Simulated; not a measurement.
## LaFe2Ge2: exchange against strain, a fit and a prediction

How does one exchange coupling of LaFe2Ge2 follow strain? One row of the series is withheld as a test of the fit.

Program: an electronic-structure code. Level of theory: PBEsol; plane-wave spin-polarised DFT, collinear, PAW, exchange couplings from one run's states; PAW set soft_1. Results are calculated unless marked as measured.

In doubt: couplings from runs with rigid moments are approximate, which bears on exchange couplings and what follows from them.

### 1. The structure

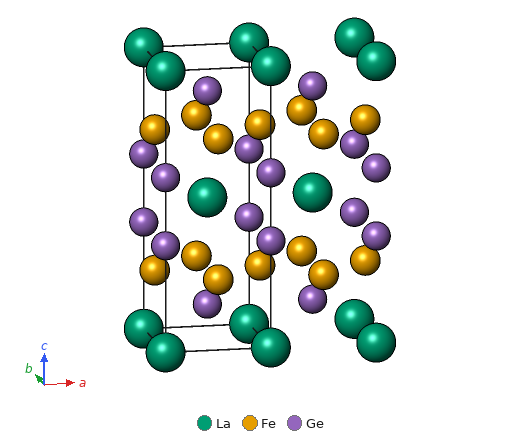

The cell as given, slightly off an axis (lanthanum teal, iron orange, germanium purple). 2×1×1 cells are drawn. This picture shows the conventional cell, with its axes. Some periodic images of atoms are drawn too.

### 2. The reference run

File input.yaml:

```yaml
crystal:
  lattice:
    - [-2.0405867247, 2.0405867247, 5.4789382642]
    - [2.0405867247, -2.0405867247, 5.4789382642]
    - [2.0405867247, 2.0405867247, -5.4789382642]
  atoms:
    - { symbol: La, position: [0.0, 0.0, 0.0] }
    - { symbol: Fe, position: [0.75, 0.25, 0.5], spin: 2.3 }
    - { symbol: Fe, position: [0.25, 0.75, 0.5], spin: 2.3 }
    - { symbol: Ge, position: [0.62101412, 0.62101412, 0.0] }
    - { symbol: Ge, position: [0.37898588, 0.37898588, 0.0] }
magnetization:
  spin_polarized: true
kpoints:
  mp_grid: { grid: [14, 14, 14] }
  band_path:
    path:
      - [0.0, 0.0, 0.0]
      - [0.0, 0.0, 0.5]
      - [0.25, 0.25, 0.25]
      - [0.0, 0.5, 0.0]
      - [0.0, 0.0, 0.0]
      - [0.5, 0.5, -0.5]
      - [0.2846782608, 0.7153217392, -0.2846782608]
    npoints: 11
hamiltonian:
  xc: pbesol
  pseudopotentials: { kind: paw, paw: { folder: soft_1 }, xc_functional: pbe }
scf:
  occupations: { method: fermi_dirac, width: 0.1 }
  lower_state_search: "off"
output:
  write_bands: true
  eigenstates:
    nscf_kmesh: { grid: [14, 14, 14] }
    top_band: c72
    exchange_couplings: { magnetic: [{ species: Fe }] }
checkpoint:
  read: ground.run
```

The run is started by

```
$ dft run input.yaml --threads 4 --pin off --max-ram 8192MiB --backend cpu --events-out ev --progress --plain --runs-dir out
```

Numbers of over 12 decimals in the logs are rounded to 6 here.

What it wrote:

```text
[...]
k-point 0 ↑: bands = [... 32 lower, 11.4739, 11.6373, 12.3167, 12.3167, 12.4190, 12.7956, 14.5871, 14.5871, ... 6 higher]
  k-point 1 ↑: bands = [... 32 lower, 11.4718, 11.6017, 11.9635, 12.3720, 12.6764, 12.7821, 14.1357, 14.7207, ... 6 higher]
  k-point 2 ↑: bands = [... 32 lower, 11.4362, 11.5057, 11.6549, 12.4962, 12.7638, 12.8237, 13.4268, 15.0381, ... 6 higher]
  k-point 243 ↓: bands = [... 32 lower, 12.8790, 14.1325, 14.1325, 14.3045, 14.6148, 14.8344, 15.1849, 15.4232, ... 6 higher]
[key lines of the parts left out:]
SCF converged after 3 iterations
Magnetization: 4.6114 μB (37.8057 up, 33.1943 down)
Free energy (F): -23568.369596 eV
Fermi energy:    13.324801 eV
```

Elapsed: 3.9 min, on 4 threads of Arm Neoverse V2, shared host; peak memory 2.7 GiB; 15 min of CPU time.

No rotation is typed; constrained moments failed or did not fit here, and the run fell back to rigid ones.

The state is ferromagnetic, the couplings are taken by the formula for rigid moments, and E = −Σ J_ij e_i·e_j over ordered pairs of unit vectors. The series follows the Fe–Fe pairs at 2.89 Å that are the strongest in this run. The other runs scale the cell and the atoms with it by 1 + ε, without relaxing, and converge the same order anew.

### 3. The series

| strain ε (%) | J (meV) | mean-field temperature (K) | largest moment (μB) | cheapest rotation on the mesh | gap |
| --- | --- | --- | --- | --- | --- |
| -4 | 7.157 | 192 | 1.21 | negative | none |
| -2 | 7.742 | 179 | 1.63 | negative | none |
| -1 | 16.99 | 347 | 2.17 | negative | none |
| 0 | 19.97 | 476 | 2.33 | not negative | none |
| +1 | 21.47 | 569 | 2.44 | not negative | none |
| +2 | ? | ? | ? | ? | ? |
| +4 | 22.47 | 696 | 2.67 | not negative | none |

The cheapest rotation is the lowest energy of a small turn of the moments; a negative one marks a state that is not the lowest by its couplings. Wanted: J at strain ε = +2 %.

### 4. The fit

J is a net of several terms, and no law is assured; as a first guess try a power of the distance, |J| ∝ d^(−n), a straight line of ln|J| against ln(1 + ε): ln|J| = a + b ln(1 + ε), with n = −b.

| x = ln(1 + ε) | y = ln\|J\| | x − x̄ | y − ȳ | fit |
| --- | --- | --- | --- | --- |
| -0.04082 | 1.968 | -0.0372 | -0.702 | 2.064 |
| -0.02020 | 2.047 | -0.0166 | -0.623 | 2.400 |
| -0.01005 | 2.833 | -0.00640 | 0.163 | 2.566 |
| 0 | 2.994 | 0.00365 | 0.324 | 2.730 |
| 0.009950 | 3.067 | 0.0136 | 0.397 | 2.892 |
| 0.03922 | 3.112 | 0.0429 | 0.442 | 3.370 |

With x̄ = -0.003651 and ȳ = 2.670, least squares gives b = Σ(x − x̄)(y − ȳ)/Σ(x − x̄)² = 16.32 and a = ȳ − b x̄ = 2.730. At x = 0.01980 the line gives y = 3.053, so J = 21.2 meV.

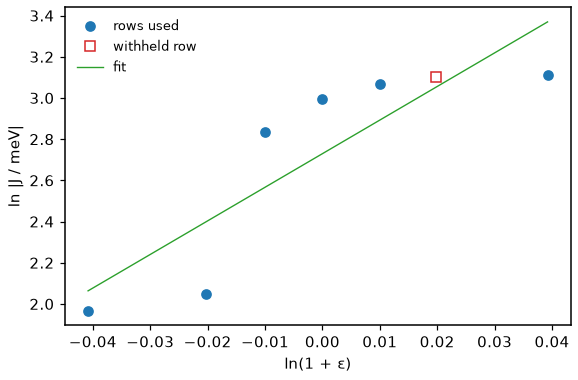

The straight-line fit, with the withheld run beside it.

### 5. Summary of results

```
J predicted by the fit                     : 21.2 meV
J of the withheld run                      : 22.2 meV
mean-field temperature of the withheld run : 631 K
largest moment of the withheld run         : 2.53 μB
its cheapest rotation and gap              : not negative, none
```

The fit predicts 21.2 meV, and the withheld run gave 22.2 meV: a miss of 4.7 %. The line holds the rows used within 43 % of J, so this law does not describe the series. No exponent is read from so poor a fit. In 4 of the 7 runs the program gave no Tyablikov temperature (state not lowest and mean unsettled). Where the cheapest rotation is negative the state is not the lowest by its own couplings, or nearly so, and the mean-field temperature can be that of another order; the fit is made on J alone.

To bear in mind: Computed site moments are counted inside spheres whose size follows the cell. Couplings at rigid moments can miss size and sign. Atoms were strained with the cell and not relaxed. Temperatures are mean-field values for classical spins, which lie above the model's own transition. Against total energies, these couplings put the other orders at 7.7 meV («antiferro q=(1/2,1/2,1/2) +−+−», self-consistent 6.5), 68 meV («antiferro q=(0,1/2,0) +−+−», self-consistent 11), 134 meV («antiferro q=(1/2,1/2,1/2) +−−+», self-consistent 13) and 175 meV («antiferro +−», self-consistent 61) a magnetic atom above «ferro ++» (free energies at a smearing of 0.1 eV; pairs out to 11.8 Å, the last 1 Å of which moves the sums by up to 0.98 meV; q in fractions of the reciprocal vectors of the smallest cell). The cell is a computed entry of a database, at its computed volume; whether it is the phase that this substance takes at low temperature was not checked, so the results belong to this structure alone. The program's own search for lower states was off in the run that this rests on.

[Logs and program files are shortened in this print: banners, set-up blocks, solver, clock and traceback lines can be left out without a mark of their own.]

[Logs are printed without paths, hosts, clocks, repeated set-up lines and the standing remarks that a program may print on its own settings, such as how far it seeks lower states.]

[Hosts, paths, dates, database ids (printed as entryN), source tags and the programs' standing remarks are cut or masked in the printed files.]

[Where a cell is said to come from a database of computed structures, the database is the Materials Project.]
